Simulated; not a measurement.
Na$_{8}$Cl$_{7}$F (cell with a defect)

The calculation's input:

```
crystal:
  lattice:
    - [5.6941867005, 5.6941867005, -5.6941867005]
    - [-5.6941867005, -5.6941867005, -5.6941867005]
    - [-5.6941867005, 5.6941867005, 5.6941867005]
  atoms:
    - { symbol: Na, position: [0.25, 0.75, 0.0] }
    - { symbol: Na, position: [0.5085295979, 0.5059299292, 0.0111863311] }
    - { symbol: Na, position: [0.75, 0.25, 0.0] }
    - { symbol: Na, position: [0.75, 0.75, 0.5] }
    - { symbol: Na, position: [0.0, 0.75, 0.25] }
    - { symbol: Na, position: [0.2389051288, 0.5082893192, 0.2492301728] }
    - { symbol: Na, position: [0.5015319071, 0.2579849435, 0.2539123899] }
    - { symbol: Na, position: [0.75, 0.0, 0.25] }
    - { symbol: Na, position: [-0.0115456501, -0.0157290542, -0.0125840465] }
    - { symbol: Na, position: [0.5, 0.75, 0.75] }
    - { symbol: Na, position: [0.75, 0.5, 0.75] }
    - { symbol: Na, position: [0.0, 0.5, 0.5] }
    - { symbol: Na, position: [0.25, 0.25, 0.5] }
    - { symbol: Na, position: [0.5, 0.0, 0.5] }
    - { symbol: Na, position: [0.004325781, 0.2615118517, 0.7669537967] }
    - { symbol: Na, position: [0.2494431435, -0.0111899889, 0.7455937278] }
    - { symbol: F, position: [0.2574670998, 0.2567121117, 0.0031654939] }
    - { symbol: Cl, position: [0.5, 0.0, 0.0] }
    - { symbol: Cl, position: [0.75, 0.75, 0.0] }
    - { symbol: Cl, position: [0.75, 0.25, 0.5] }
    - { symbol: Cl, position: [0.0, 0.25, 0.25] }
    - { symbol: Cl, position: [0.25, 0.0, 0.25] }
    - { symbol: Cl, position: [0.5, 0.75, 0.25] }
    - { symbol: Cl, position: [0.75, 0.5, 0.25] }
    - { symbol: Cl, position: [0.0, 0.5, 0.0] }
    - { symbol: Cl, position: [0.5, 0.25, 0.75] }
    - { symbol: Cl, position: [0.75, 0.0, 0.75] }
    - { symbol: F, position: [0.0, 0.0, 0.5] }
    - { symbol: Cl, position: [0.25, 0.75, 0.5] }
    - { symbol: Cl, position: [0.5, 0.5, 0.5] }
    - { symbol: Cl, position: [0.0, 0.75, 0.75] }
    - { symbol: Cl, position: [0.25, 0.5, 0.75] }
  host:
    lattice:
      - [0.0, 2.8470933503, 2.8470933503]
      - [2.8470933503, 0.0, 2.8470933503]
      - [2.8470933503, 2.8470933503, 0.0]
    atoms:
      - { symbol: Na, position: [0.0, 0.0, 0.0] }
      - { symbol: Cl, position: [0.5, 0.5, 0.5] }
basis:
  ecutwfc: 420
  xc_grid: 2
kpoints:
  mp_grid: { grid: [2, 2, 2], shift: [0.5, 0.5, 0.5] }
hamiltonian:
  xc: pbe
scf:
  occupations: { method: gaussian, width: 0.01 }
output:
  forces: true
  stress: false
  eigenvalues: true
  charged_corrections: { defect_position: [0.25, 0.25, 0.0] }
  write_density: true
  write_potential: true
  elf: true
  volumetric_format: npy
relax:
  adjacent_minimum: "off"
  f_tol: 0.025
  max_steps: 60
```

Run with:

```sh
dft run input.yaml --threads 8 --pin off --max-ram 22528MiB --backend cpu --events-out ev --progress --plain --runs-dir out
```

The fields are those of the run's last geometry, not of the input's.

Theory: DFT PBE, scalar-relativistic, plane waves, PAW.

The density is the valence pseudo-density of a PAW calculation; it isn't the true density close to the nuclei.

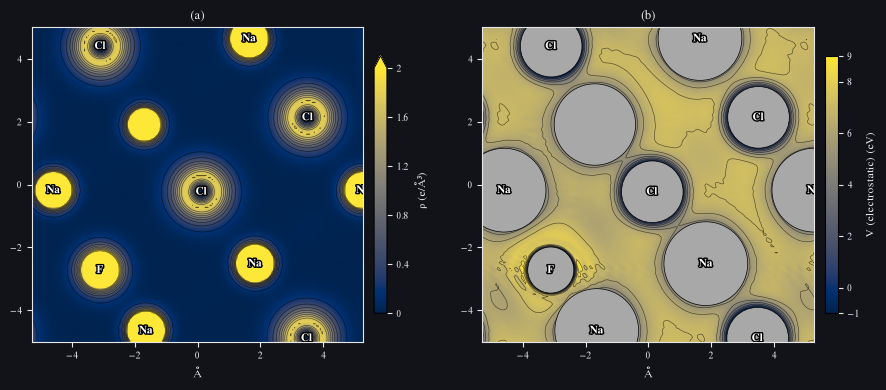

Figure 1. (a) valence charge density (pseudo); (b) electrostatic potential energy of an electron on the (101̄) plane of the calculation cell. Grey discs cover the atomic cores in the potential map.

### Read the bonding off the picture.

The section cuts through Na, Cl and F sites. Atoms just off the plane (Na, 0.3 Å away) can leave unmarked features too. Na–F (2.42 Å): the density is about 0.12 e/Å³ at the midpoint. Na–Cl (2.85 Å): ρ at the midpoint is about 0.13 e/Å³. Na–Cl (2.89 Å): ρ at the midpoint is about 0.12 e/Å³. The density dies away to nearly zero in the voids. Outside the cores the potential energy rises away from the atoms and is highest about 1.0 Å from the nearest atoms; its zero is arbitrary.

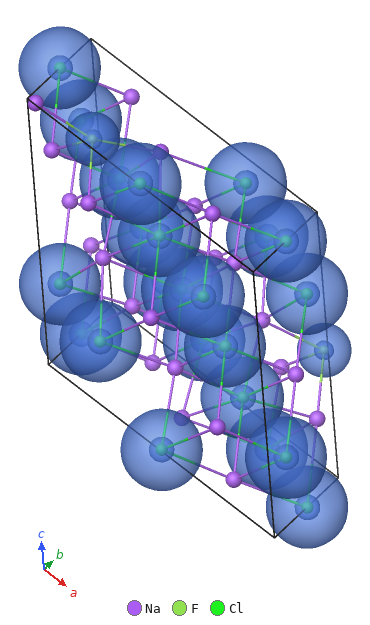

Figure 2. Isosurface of the electron localisation function at 0.7 (blue), seen slightly off an axis. Core shells and regions of very low density are left out. Sticks mark near contacts.

### Identify the bonds, lone pairs and shells in this picture.

At this value the surface marks out 14 regions wrapped around Cl (the valence shell of each) and two regions wrapped around F (the valence shell of each), counted in one cell of 32 atoms. Any copies at cell faces, edges or corners count once.


Na–F (2.33 Å): the ELF is about 0.05 at the midpoint: an ionic contact with no shared pair. Na–Cl (2.79 Å): the ELF peaks at about 0.85 in the valence shell of Cl, 0.8 Å from its nucleus, and falls to about 0 next to Na: a closed-shell, largely ionic contact.

### Does the calculation make it a metal, or give it a gap?

It is gapped, with a Kohn–Sham gap of 5.3 eV on the k-point mesh (the band edges may lie off the mesh, which would make the gap smaller).

The PBE relaxation behind this (32 atoms in its input) needed 5.4 min of wall time on 8 threads of Arm Neoverse N1, with a peak memory of 2.3 GiB. The machine was shared, and the program was a development build.
